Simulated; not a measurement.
# BGeO (quartet): PBE, r2SCAN, PBE0, B3LYP, wB97M-V, B2PLYP over vertical spin and charge gaps, cc-pVTZ

How well do these functionals follow the top wave-function level for BGeO (quartet) over vertical spin and charge gaps?

Computed with an electronic-structure code, Gaussian basis. Level: cc-pVTZ, all electrons in the functionals, frozen cores in the correlation of double hybrids and RPA.

To be run: PBE, r2SCAN, PBE0, B3LYP, wB97M-V, B2PLYP, at charge 0, quartet; charge 0, doublet; charge 0, sextet; charge 1, triplet; charge 1, quintet.

8 further runs of the same task are left out: 3 for a known fault of the program, 5 set aside as unsound or not needed.

## (1) The system

The geometry is a PBE0/def2-TZVP stationary point (not a proven minimum). No spin-orbit coupling is included. The filled d shell of Ge may be among the frozen orbitals whatever the setting's name suggests; the logs give the count.

3 atoms, charge 0, spin multiplicity 4.

Atoms are counted from 1 here; the program's logs count them from 0.

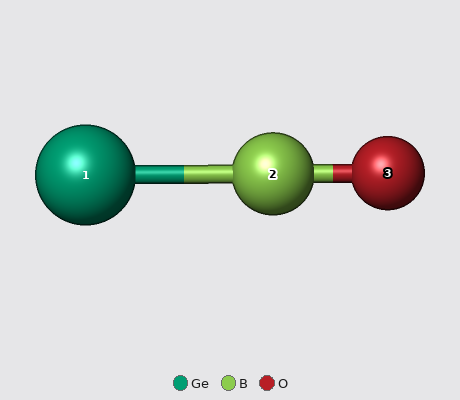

The structure; germanium teal, boron green, oxygen red; atoms are numbered from 1 in the order of the file.

No dispersion term is added; wB97M-V holds VV10 nonlocal correlation. B3LYP takes the VWN-RPA correlation.

The geometry shown and the zero of energy belong to the point charge 0, quartet. The yardstick, UCCSD(T), and other wave-function levels (R restricted, U unrestricted, valence and pair active spaces) come from earlier runs.

## (2) PBE, charge 0, quartet

File in.yaml:

```yaml
crystal:
  periodic: [false, false, false]
  atoms:
    - {symbol: Ge, position_ang: [0.000000, 0.000000, 1.719100]}
    - {symbol: B, position_ang: [0.000000, 0.000000, -0.255500]}
    - {symbol: O, position_ang: [0.000000, 0.000000, -1.463600]}
basis:
  gaussian: {orbitals: cc-pVTZ}
magnetization: {spin_polarized: true, initial_magnetization: 3}
hamiltonian: {xc: {name: PBE}}
output: {orbitals: {seedname: orbitals}}
```

Started as:

```console
$ dft run in.yaml --threads 2 --pin off --events-out ev --progress --plain --max-ram 16896MiB --backend cuda --devices 0, --max-vram 18GiB
```

Output, shortened:

```text
Functional definition: PBE
  name "PBE"
  cite "Perdew, Burke & Ernzerhof, Phys. Rev. Lett. 77, 3865 (1996) doi:10.1103/PhysRevLett.77.3865"
  parent pbe
[...]
736 factors; their error is unknown
[...]
mean field -59229.63782135 eV, -2176.6490426443 hartree, gradient 3.0e-5 eV, S^2 3.751484; 3 other end points of the search recorded, 0 dependent functions left out
reference -59229.63785462 eV, -2176.6490438668 hartree; 24, 21 occupied and 79, 82 virtual orbitals, 736 factors
Total energy: -59229.63785462 eV, -2176.6490438668 hartree
```

Wall time 2.3 s (1 × H100 (card shared with other runs) with 2 threads of AMD EPYC 7R13, shared host); peak host memory 0.76 GiB.

From the report: ⟨S²⟩ of the determinant 3.751 (pure quartet: 3.75).

## (3) PBE, charge 0, doublet

in.yaml, as its differences from that of step 2:

```diff
@@ -8,3 +8,3 @@
   gaussian: {orbitals: cc-pVTZ}
-magnetization: {spin_polarized: true, initial_magnetization: 3}
+magnetization: {spin_polarized: true, initial_magnetization: 1}
 hamiltonian: {xc: {name: PBE}}
```

Same command.

Output, shortened:

```text
Functional definition: PBE
  name "PBE"
  cite "Perdew, Burke & Ernzerhof, Phys. Rev. Lett. 77, 3865 (1996) doi:10.1103/PhysRevLett.77.3865"
  parent pbe
[...]
736 factors; their error is unknown
[...]
mean field -59231.24078707 eV, -2176.7079505478 hartree, gradient 6.3e-6 eV, S^2 0.752584; 2 other end points of the search recorded, 0 dependent functions left out
reference -59231.24081890 eV, -2176.7079517174 hartree; 23, 22 occupied and 80, 81 virtual orbitals, 736 factors
Total energy: -59231.24081890 eV, -2176.7079517174 hartree
```

It took 3 s on 1 × H100 (card shared with other runs) with 2 threads of AMD EPYC 7R13, shared host; peak host memory 0.75 GiB.

From the report: ⟨S²⟩ of the determinant 0.753 (pure doublet: 0.75).

From charge 0, quartet: -37.0 kcal/mol.

## (4) PBE, charge 0, sextet

in.yaml, as its differences from that of step 3:

```diff
@@ -8,3 +8,3 @@
   gaussian: {orbitals: cc-pVTZ}
-magnetization: {spin_polarized: true, initial_magnetization: 1}
+magnetization: {spin_polarized: true, initial_magnetization: 5}
 hamiltonian: {xc: {name: PBE}}
```

The command is unchanged.

Output, shortened:

```text
Functional definition: PBE
  name "PBE"
  cite "Perdew, Burke & Ernzerhof, Phys. Rev. Lett. 77, 3865 (1996) doi:10.1103/PhysRevLett.77.3865"
  parent pbe
[...]
736 factors; their error is unknown
[...]
mean field -59222.05787772 eV, -2176.3704848536 hartree, gradient 1.9e-5 eV, S^2 8.755212; 9 other end points of the search recorded, 0 dependent functions left out
reference -59222.05791099 eV, -2176.3704860763 hartree; 25, 20 occupied and 78, 83 virtual orbitals, 736 factors
Total energy: -59222.05791099 eV, -2176.3704860763 hartree
```

Wall time 6 s (1 × H100 (card shared with other runs) with 2 threads of AMD EPYC 7R13, shared host); peak host memory 0.76 GiB.

From the report: ⟨S²⟩ of the determinant 8.755 (pure sextet: 8.75).

From charge 0, quartet: +174.8 kcal/mol.

## (5) PBE, charge 1, triplet

in.yaml, as its differences from that of step 4:

```diff
@@ -8,3 +8,4 @@
   gaussian: {orbitals: cc-pVTZ}
-magnetization: {spin_polarized: true, initial_magnetization: 5}
+total_charge: 1
+magnetization: {spin_polarized: true, initial_magnetization: 2}
 hamiltonian: {xc: {name: PBE}}
```

Same command.

Output, shortened:

```text
Functional definition: PBE
  name "PBE"
  cite "Perdew, Burke & Ernzerhof, Phys. Rev. Lett. 77, 3865 (1996) doi:10.1103/PhysRevLett.77.3865"
  parent pbe
[...]
736 factors; their error is unknown
[...]
mean field -59220.76395490 eV, -2176.3229340671 hartree, gradient 5.8e-5 eV, S^2 2.006438; 7 other end points of the search recorded, 0 dependent functions left out
reference -59220.76399100 eV, -2176.3229353935 hartree; 23, 21 occupied and 80, 82 virtual orbitals, 736 factors
Total energy: -59220.76399100 eV, -2176.3229353935 hartree
```

It took 14 s on 1 × H100 (card shared with other runs) with 2 threads of AMD EPYC 7R13, shared host; peak host memory 0.76 GiB.

From the report: ⟨S²⟩ of the determinant 2.006 (pure triplet: 2.00).

From charge 0, quartet: +204.6 kcal/mol.

## (6) PBE, charge 1, quintet

in.yaml, as its differences from that of step 5:

```diff
@@ -9,3 +9,3 @@
 total_charge: 1
-magnetization: {spin_polarized: true, initial_magnetization: 2}
+magnetization: {spin_polarized: true, initial_magnetization: 4}
 hamiltonian: {xc: {name: PBE}}
```

Launched as before.

Output, shortened:

```text
Functional definition: PBE
  name "PBE"
  cite "Perdew, Burke & Ernzerhof, Phys. Rev. Lett. 77, 3865 (1996) doi:10.1103/PhysRevLett.77.3865"
  parent pbe
[...]
736 factors; their error is unknown
[...]
mean field -59217.07555763 eV, -2176.1873879674 hartree, gradient 3.5e-5 eV, S^2 6.003355; 4 other end points of the search recorded, 0 dependent functions left out
reference -59217.07559330 eV, -2176.1873892784 hartree; 24, 20 occupied and 79, 83 virtual orbitals, 736 factors
Total energy: -59217.07559330 eV, -2176.1873892784 hartree
```

Wall time 2.7 s (1 × H100 (card shared with other runs) with 2 threads of AMD EPYC 7R13, shared host); peak host memory 0.75 GiB.

From the report: ⟨S²⟩ of the determinant 6.003 (pure quintet: 6.00).

From charge 0, quartet: +289.7 kcal/mol.

## (7) r2SCAN, charge 0, quartet

File in.yaml:

```yaml
crystal:
  periodic: [false, false, false]
  atoms:
    - {symbol: Ge, position_ang: [0.000000, 0.000000, 1.719100]}
    - {symbol: B, position_ang: [0.000000, 0.000000, -0.255500]}
    - {symbol: O, position_ang: [0.000000, 0.000000, -1.463600]}
basis:
  gaussian: {orbitals: cc-pVTZ}
magnetization: {spin_polarized: true, initial_magnetization: 3}
hamiltonian: {xc: {name: r2SCAN}}
output: {forces: true}
```

Same command.

Output:

```text
Functional definition: r2SCAN
  name "r2SCAN"
  cite "Furness, Kaplan, Ning, Perdew & Sun, J. Phys. Chem. Lett. 11, 8208 (2020) doi:10.1021/acs.jpclett.0c02405"
  cite "Furness, Kaplan, Ning, Perdew & Sun, J. Phys. Chem. Lett. 11, 9248 (2020) doi:10.1021/acs.jpclett.0c03077"
  parent r2scan
  parameter k0 = 0.174
  parameter k1 = 0.065
  parameter a1 = 4.9479
  exchange = r2scan_x(k0 = k0, k1 = k1, a1 = a1)
  correlation = r2scan_c
736 factors; their error is unknown
mean field evaluation 1: about -59229.4908 eV, gradient 4.8e1 eV
mean field evaluation 2: about -58998.1776 eV, gradient 1.6e2 eV
mean field evaluation 4: about -59237.5931 eV, gradient 2.2e1 eV
mean field evaluation 8: about -59239.7218 eV, gradient 2.0e-1 eV
mean field evaluation 16: about -59239.7148 eV, gradient 8.6e-5 eV
mean field -59239.71478480 eV, -2177.0193642205 hartree, gradient 8.9e-5 eV, S^2 3.752651; 0 other end points of the search recorded, 0 dependent functions left out
the calculation of the forces begins
reference -59239.71479710 eV, -2177.0193646725 hartree; 24, 21 occupied and 79, 82 virtual orbitals, 736 factors
Total energy: -59239.71479710 eV, -2177.0193646725 hartree
Atom 0 at     0.000000     0.000000     1.719100 Å, force    -0.000000    -0.000000    -0.114066 eV/Å
Atom 1 at     0.000000     0.000000    -0.255500 Å, force     0.000000     0.000000     0.756209 eV/Å
Atom 2 at     0.000000     0.000000    -1.463600 Å, force    -0.000000    -0.000000    -0.642143 eV/Å
Dipole moment:    -0.000000     0.000000     0.752133 e Å
```

Wall time 2.7 s (1 × H100 (card shared with other runs) with 2 threads of AMD EPYC 7R13, shared host); peak host memory 0.78 GiB.

From the report: ⟨S²⟩ of the determinant 3.753 (pure quartet: 3.75).

## (8) r2SCAN, charge 0, doublet

in.yaml, as its differences from that of step 7:

```diff
@@ -8,3 +8,3 @@
   gaussian: {orbitals: cc-pVTZ}
-magnetization: {spin_polarized: true, initial_magnetization: 3}
+magnetization: {spin_polarized: true, initial_magnetization: 1}
 hamiltonian: {xc: {name: r2SCAN}}
```

Launched as before.

Output:

```text
Functional definition: r2SCAN
  name "r2SCAN"
  cite "Furness, Kaplan, Ning, Perdew & Sun, J. Phys. Chem. Lett. 11, 8208 (2020) doi:10.1021/acs.jpclett.0c02405"
  cite "Furness, Kaplan, Ning, Perdew & Sun, J. Phys. Chem. Lett. 11, 9248 (2020) doi:10.1021/acs.jpclett.0c03077"
  parent r2scan
  parameter k0 = 0.174
  parameter k1 = 0.065
  parameter a1 = 4.9479
  exchange = r2scan_x(k0 = k0, k1 = k1, a1 = a1)
  correlation = r2scan_c
736 factors; their error is unknown
mean field evaluation 1: about -59233.5007 eV, gradient 4.4e1 eV
mean field evaluation 2: about -59050.9773 eV, gradient 1.4e2 eV
mean field evaluation 4: about -59240.3867 eV, gradient 1.3e1 eV
mean field evaluation 8: about -59241.1363 eV, gradient 1.0e-1 eV
mean field evaluation 16: about -59241.1288 eV, gradient 5.9e-4 eV
mean field evaluation 32: about -59241.1288 eV, gradient 1.0e-5 eV
mean field -59241.12877544 eV, -2177.0713274181 hartree, gradient 1.4e-5 eV, S^2 0.755875; 2 other end points of the search recorded, 0 dependent functions left out
the calculation of the forces begins
reference -59241.12878754 eV, -2177.0713278629 hartree; 23, 22 occupied and 80, 81 virtual orbitals, 736 factors
Total energy: -59241.12878754 eV, -2177.0713278629 hartree
Atom 0 at     0.000000     0.000000     1.719100 Å, force     0.000000    -0.000000     1.467224 eV/Å
Atom 1 at     0.000000     0.000000    -0.255500 Å, force    -0.000000     0.000000    -0.823811 eV/Å
Atom 2 at     0.000000     0.000000    -1.463600 Å, force     0.000000    -0.000000    -0.643412 eV/Å
Dipole moment:    -0.000000    -0.000000     0.605385 e Å
```

Wall time 4.1 s (1 × H100 (card shared with other runs) with 2 threads of AMD EPYC 7R13, shared host); peak host memory 0.78 GiB.

From the report: ⟨S²⟩ of the determinant 0.756 (pure doublet: 0.75).

From charge 0, quartet: -32.6 kcal/mol.

## (9) r2SCAN, charge 0, sextet

in.yaml, as its differences from that of step 8:

```diff
@@ -8,4 +8,3 @@
   gaussian: {orbitals: cc-pVTZ}
-magnetization: {spin_polarized: true, initial_magnetization: 1}
+magnetization: {spin_polarized: true, initial_magnetization: 5}
 hamiltonian: {xc: {name: r2SCAN}}
-output: {forces: true}
```

The command is unchanged.

Output, shortened:

```text
Functional definition: r2SCAN
  name "r2SCAN"
  cite "Furness, Kaplan, Ning, Perdew & Sun, J. Phys. Chem. Lett. 11, 8208 (2020) doi:10.1021/acs.jpclett.0c02405"
  cite "Furness, Kaplan, Ning, Perdew & Sun, J. Phys. Chem. Lett. 11, 9248 (2020) doi:10.1021/acs.jpclett.0c03077"
  parent r2scan
[...]
736 factors; their error is unknown
[...]
mean field -59232.44803837 eV, -2176.7523162148 hartree, gradient 6.3e-5 eV, S^2 8.761486; 4 other end points of the search recorded, 0 dependent functions left out
reference -59232.44805089 eV, -2176.7523166750 hartree; 25, 20 occupied and 78, 83 virtual orbitals, 736 factors
Total energy: -59232.44805089 eV, -2176.7523166750 hartree
```

Run time: 3.6 s. Hardware: 1 × H100 (card shared with other runs) with 2 threads of AMD EPYC 7R13, shared host; peak host memory 0.78 GiB.

From the report: ⟨S²⟩ of the determinant 8.761 (pure sextet: 8.75).

From charge 0, quartet: +167.6 kcal/mol.

## (10) r2SCAN, charge 1, triplet

in.yaml, as its differences from that of step 9:

```diff
@@ -8,3 +8,5 @@
   gaussian: {orbitals: cc-pVTZ}
-magnetization: {spin_polarized: true, initial_magnetization: 5}
+total_charge: 1
+magnetization: {spin_polarized: true, initial_magnetization: 2}
 hamiltonian: {xc: {name: r2SCAN}}
+output: {forces: true}
```

Same command.

Output:

```text
Functional definition: r2SCAN
  name "r2SCAN"
  cite "Furness, Kaplan, Ning, Perdew & Sun, J. Phys. Chem. Lett. 11, 8208 (2020) doi:10.1021/acs.jpclett.0c02405"
  cite "Furness, Kaplan, Ning, Perdew & Sun, J. Phys. Chem. Lett. 11, 9248 (2020) doi:10.1021/acs.jpclett.0c03077"
  parent r2scan
  parameter k0 = 0.174
  parameter k1 = 0.065
  parameter a1 = 4.9479
  exchange = r2scan_x(k0 = k0, k1 = k1, a1 = a1)
  correlation = r2scan_c
736 factors; their error is unknown
mean field evaluation 1: about -59201.1606 eV, gradient 8.1e1 eV
mean field evaluation 2: about -58891.1860 eV, gradient 1.6e2 eV
mean field evaluation 4: about -59215.4951 eV, gradient 4.8e1 eV
mean field evaluation 8: about -59230.5942 eV, gradient 1.1e0 eV
mean field evaluation 16: about -59230.5929 eV, gradient 9.1e-4 eV
mean field evaluation 32: about -59228.8449 eV, gradient 8.9e-2 eV
mean field evaluation 64: about -59228.6475 eV, gradient 8.5e-1 eV
mean field -59230.59292953 eV, -2176.6841422225 hartree, gradient 3.8e-5 eV, S^2 2.013123; 8 other end points of the search recorded, 0 dependent functions left out
the calculation of the forces begins
reference -59230.59294303 eV, -2176.6841427185 hartree; 23, 21 occupied and 80, 82 virtual orbitals, 736 factors
Total energy: -59230.59294303 eV, -2176.6841427185 hartree
Atom 0 at     0.000000     0.000000     1.719100 Å, force    -0.000000    -0.000000     0.943608 eV/Å
Atom 1 at     0.000000     0.000000    -0.255500 Å, force     0.000000     0.000000    -1.159082 eV/Å
Atom 2 at     0.000000     0.000000    -1.463600 Å, force    -0.000000    -0.000000     0.215475 eV/Å
Dipole moment:    -0.000000     0.000000     0.861814 e Å
```

Run time: 12 s. Hardware: 1 × H100 (card shared with other runs) with 2 threads of AMD EPYC 7R13, shared host; peak host memory 0.78 GiB.

From the report: ⟨S²⟩ of the determinant 2.013 (pure triplet: 2.00).

From charge 0, quartet: +210.4 kcal/mol.

## (11) r2SCAN, charge 1, quintet

in.yaml, as its differences from that of step 10:

```diff
@@ -9,4 +9,3 @@
 total_charge: 1
-magnetization: {spin_polarized: true, initial_magnetization: 2}
+magnetization: {spin_polarized: true, initial_magnetization: 4}
 hamiltonian: {xc: {name: r2SCAN}}
-output: {forces: true}
```

The command is unchanged.

Output, shortened:

```text
Functional definition: r2SCAN
  name "r2SCAN"
  cite "Furness, Kaplan, Ning, Perdew & Sun, J. Phys. Chem. Lett. 11, 8208 (2020) doi:10.1021/acs.jpclett.0c02405"
  cite "Furness, Kaplan, Ning, Perdew & Sun, J. Phys. Chem. Lett. 11, 9248 (2020) doi:10.1021/acs.jpclett.0c03077"
  parent r2scan
[...]
736 factors; their error is unknown
[...]
mean field -59227.35942009 eV, -2176.5653129422 hartree, gradient 7.3e-5 eV, S^2 6.007416; 2 other end points of the search recorded, 0 dependent functions left out
reference -59227.35943327 eV, -2176.5653134267 hartree; 24, 20 occupied and 79, 83 virtual orbitals, 736 factors
Total energy: -59227.35943327 eV, -2176.5653134267 hartree
```

Run time: 4.3 s. Hardware: 1 × H100 (card shared with other runs) with 2 threads of AMD EPYC 7R13, shared host; peak host memory 0.78 GiB.

From the report: ⟨S²⟩ of the determinant 6.007 (pure quintet: 6.00).

From charge 0, quartet: +284.9 kcal/mol.

## (12) PBE0, charge 0, quartet

in.yaml, as its differences from that of step 11:

```diff
@@ -8,4 +8,4 @@
   gaussian: {orbitals: cc-pVTZ}
-total_charge: 1
-magnetization: {spin_polarized: true, initial_magnetization: 4}
-hamiltonian: {xc: {name: r2SCAN}}
+magnetization: {spin_polarized: true, initial_magnetization: 3}
+hamiltonian: {xc: {name: PBE0}}
+output: {forces: true, orbitals: {seedname: orbitals}}
```

Same command.

Output, shortened:

```text
Functional definition: PBE0
  name "PBE0"
  cite "Adamo & Barone, J. Chem. Phys. 110, 6158 (1999) doi:10.1063/1.478522"
  cite "Perdew, Burke & Ernzerhof, Phys. Rev. Lett. 77, 3865 (1996) doi:10.1103/PhysRevLett.77.3865"
  parent pbe
[...]
793 factors; their error is unknown
[...]
mean field -59231.02465849 eV, -2176.7000079690 hartree, gradient 1.1e-5 eV, S^2 3.751830; 0 other end points of the search recorded, 0 dependent functions left out
[...]
reference -59231.02468336 eV, -2176.7000088828 hartree; 24, 21 occupied and 79, 82 virtual orbitals, 793 factors
Total energy: -59231.02468336 eV, -2176.7000088828 hartree
Atom 0 at     0.000000     0.000000     1.719100 Å, force     0.000000    -0.000000     0.026892 eV/Å
Atom 1 at     0.000000     0.000000    -0.255500 Å, force    -0.000000     0.000000     0.045076 eV/Å
Atom 2 at     0.000000     0.000000    -1.463600 Å, force     0.000000     0.000000    -0.071968 eV/Å
Dipole moment:    -0.000000     0.000000     0.764208 e Å
```

It took 2.6 s on 1 × H100 (card shared with other runs) with 2 threads of AMD EPYC 7R13, shared host; peak host memory 0.77 GiB.

From the report: ⟨S²⟩ of the determinant 3.752 (pure quartet: 3.75).

The fields below are evaluated on a grid from the run's orbitals.

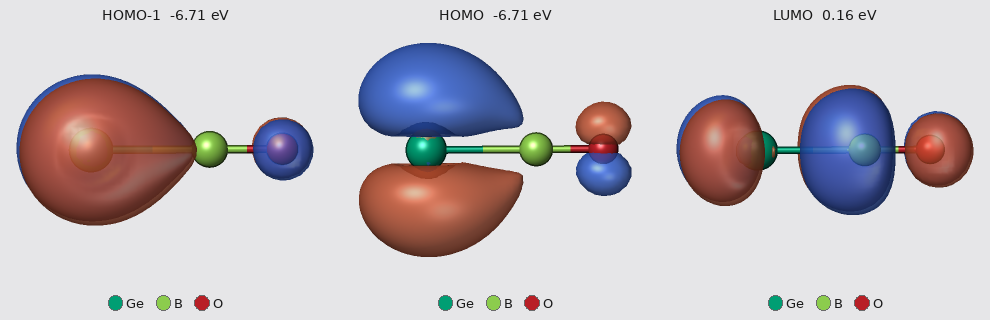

PBE0/cc-pVTZ orbitals (alpha spin) near the gap, drawn at the value that encloses 70 % of each; the two colours are the two signs.

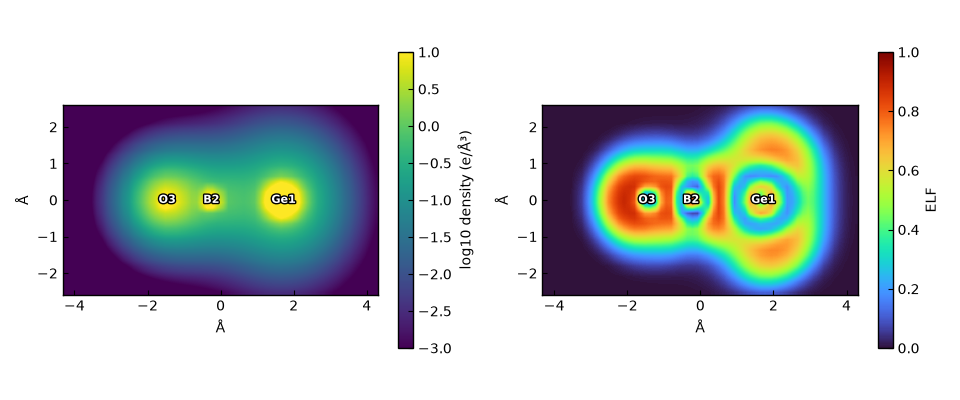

Density (left) and ELF (right) in a plane through or near 3 of the atoms.

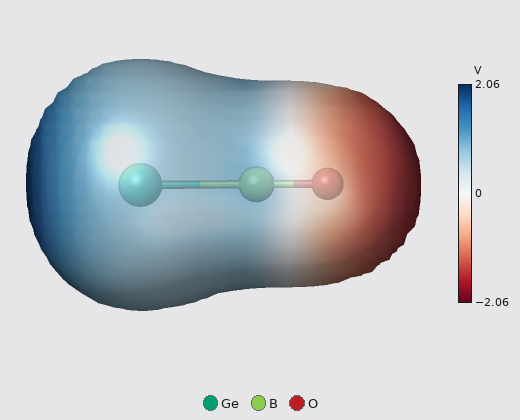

The potential that a unit positive charge feels on the 0.002 e/bohr³ surface, from -1.57 V near O3 to 2.06 V near Ge1.

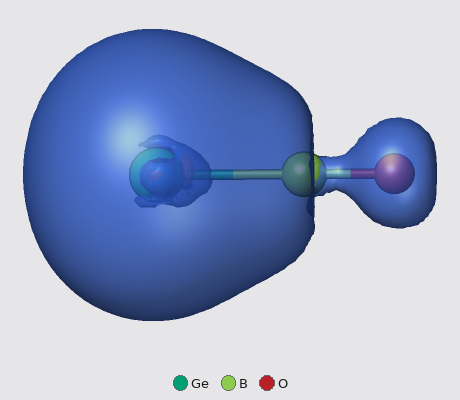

Spin density at ±0.02 e/Å³ (alpha excess blue, beta excess red).

## (13) PBE0, charge 0, doublet

in.yaml, as its differences from that of step 12:

```diff
@@ -8,3 +8,3 @@
   gaussian: {orbitals: cc-pVTZ}
-magnetization: {spin_polarized: true, initial_magnetization: 3}
+magnetization: {spin_polarized: true, initial_magnetization: 1}
 hamiltonian: {xc: {name: PBE0}}
```

Launched as before.

Output, shortened:

```text
Functional definition: PBE0
  name "PBE0"
  cite "Adamo & Barone, J. Chem. Phys. 110, 6158 (1999) doi:10.1063/1.478522"
  cite "Perdew, Burke & Ernzerhof, Phys. Rev. Lett. 77, 3865 (1996) doi:10.1103/PhysRevLett.77.3865"
  parent pbe
[...]
793 factors; their error is unknown
[...]
mean field -59232.56789249 eV, -2176.7567207726 hartree, gradient 3.6e-5 eV, S^2 0.754235; 1 other end points of the search recorded, 0 dependent functions left out
[...]
reference -59232.56791608 eV, -2176.7567216394 hartree; 23, 22 occupied and 80, 81 virtual orbitals, 793 factors
Total energy: -59232.56791608 eV, -2176.7567216394 hartree
Atom 0 at     0.000000     0.000000     1.719100 Å, force     0.000000    -0.000000     1.638070 eV/Å
Atom 1 at     0.000000     0.000000    -0.255500 Å, force    -0.000000     0.000000    -1.542815 eV/Å
Atom 2 at     0.000000     0.000000    -1.463600 Å, force     0.000000     0.000000    -0.095255 eV/Å
Dipole moment:    -0.000000    -0.000000     0.640189 e Å
```

Wall time 3.5 s (1 × H100 (card shared with other runs) with 2 threads of AMD EPYC 7R13, shared host); peak host memory 0.78 GiB.

From the report: ⟨S²⟩ of the determinant 0.754 (pure doublet: 0.75).

From charge 0, quartet: -35.6 kcal/mol.

## (14) PBE0, charge 0, sextet

in.yaml, as its differences from that of step 13:

```diff
@@ -8,4 +8,4 @@
   gaussian: {orbitals: cc-pVTZ}
-magnetization: {spin_polarized: true, initial_magnetization: 1}
+magnetization: {spin_polarized: true, initial_magnetization: 5}
 hamiltonian: {xc: {name: PBE0}}
-output: {forces: true, orbitals: {seedname: orbitals}}
+output: {orbitals: {seedname: orbitals}}
```

Launched as before.

Output, shortened:

```text
Functional definition: PBE0
  name "PBE0"
  cite "Adamo & Barone, J. Chem. Phys. 110, 6158 (1999) doi:10.1063/1.478522"
  cite "Perdew, Burke & Ernzerhof, Phys. Rev. Lett. 77, 3865 (1996) doi:10.1103/PhysRevLett.77.3865"
  parent pbe
[...]
793 factors; their error is unknown
[...]
mean field -59223.80736385 eV, -2176.4347772829 hartree, gradient 4.2e-5 eV, S^2 8.757506; 1 other end points of the search recorded, 0 dependent functions left out
reference -59223.80738880 eV, -2176.4347781999 hartree; 25, 20 occupied and 78, 83 virtual orbitals, 793 factors
Total energy: -59223.80738880 eV, -2176.4347781999 hartree
```

It took 3.8 s on 1 × H100 (card shared with other runs) with 2 threads of AMD EPYC 7R13, shared host; peak host memory 0.77 GiB.

From the report: ⟨S²⟩ of the determinant 8.758 (pure sextet: 8.75).

From charge 0, quartet: +166.4 kcal/mol.

(Continued in part 2 of 3.)
